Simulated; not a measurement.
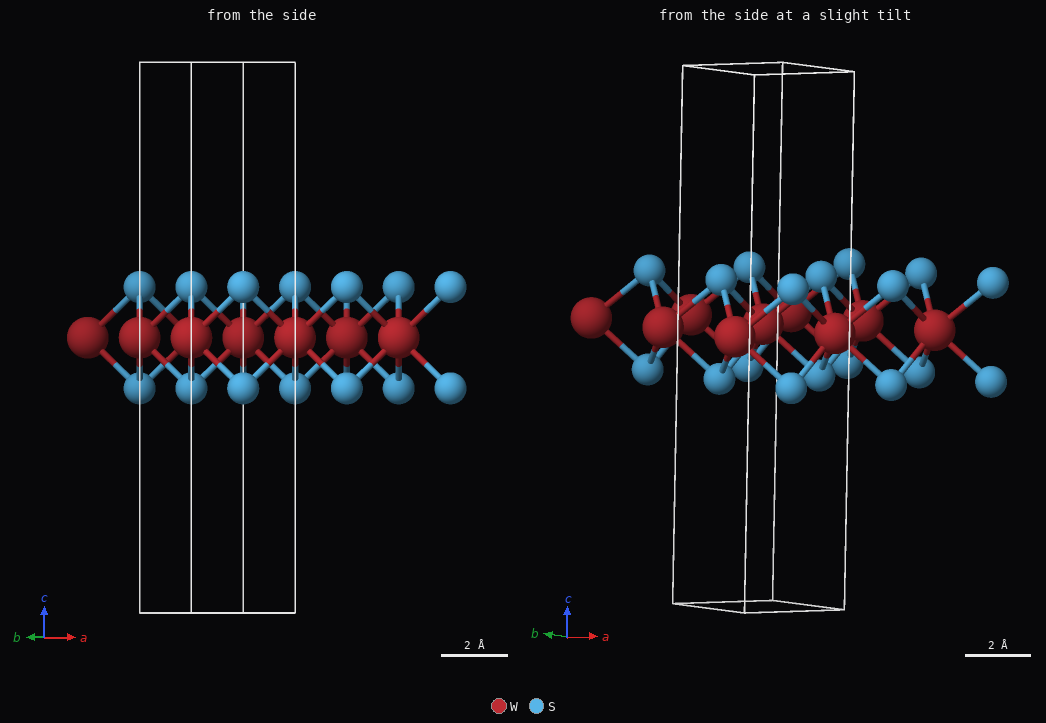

A ball-and-stick picture of a periodic sheet, seen from the side and from the side at a slight tilt. The surface normal points up in side views; the box is the simulation cell. 3×3 cells are drawn in the plane, with atoms at the edges repeated.

The cell holds 1 W, 2 S.

### What is exposed at the top and at the bottom?

The top face ends in S, the bottom face in S. The two faces are alike.

### Give the thickness from the bottom atom to the top atom.

About 3.1 Å from the lowest to the highest atom, with about 14 Å of vacuum to the next image.

### Go down through the slab and list the planes.

Three planes: S / W / S.

### Describe the bonding.

W sits among six S in a distorted trigonal prismatic arrangement at about 2.3 to 2.5 Å. The coordination shell of S holds three W in a trigonal pyramidal arrangement at about 2.3 to 2.5 Å. Not all metal-metal contacts are counted. The bonds build WS2 layers parallel to the surface.

The structure was taken from a structure listed in the Materials Project. The cell was then strained or its atoms displaced on purpose. A calculation with the program used it as input.

At this level of theory the run's own cell isn't at rest (forces up to 1.3 eV/Å), so its distances can differ from those at equilibrium, the more so the softer the solid.

Run time: the PBEsol single point behind this (3 atoms in its input) took 51 s of wall time on one thread of Intel Xeon at 2.5 GHz (Skylake/Cascade Lake), with a peak memory of 0.5 GiB. Launch command: `dft run input.yaml --threads 1 --pin off --max-ram 2560MiB --backend cpu --events-out ev --progress --plain --runs-dir out`. The host was shared with other jobs. The program was a development build.
